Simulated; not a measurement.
# How the lattice of Hf takes up heat

Hafnium (Hf, space group P6₃/mmc, No. 194); a = 3.205 Å and c = 5.074 Å. The phonons behind the curve were computed with PBE by linear response on a 4 × 4 × 2 mesh of wavevectors (a plane-wave cutoff of 680 eV and 12 × 12 × 6 k-points).

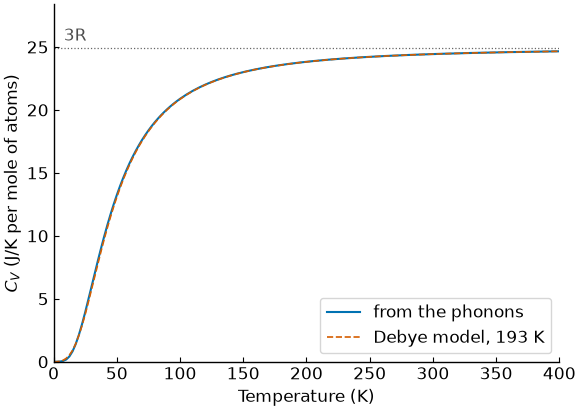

At 300 K the heat capacity is 24.4 J/K per mole of atoms, 98 % of the classical 3R = 24.9. It passes half of the classical value at 47 K. The highest phonon frequency is 148 cm⁻¹, which corresponds to 213 K: far below that temperature the stiffest modes are hardly excited. The dashed line is a Debye model with 193 K, taken from the second moment of the spectrum. It departs most near 35 K, where it is 0.2 J/K lower than the sum over the computed modes. All of this is harmonic, at constant volume.

Cost of the run (DFPT phonons and electron-phonon coupling, PBE, Hf, 2 atoms, k-mesh 12×12×6, cutoff 680.3 eV, q-mesh 4×4×2): 3 min of wall time on 16 threads of Arm Neoverse V2, shared host.
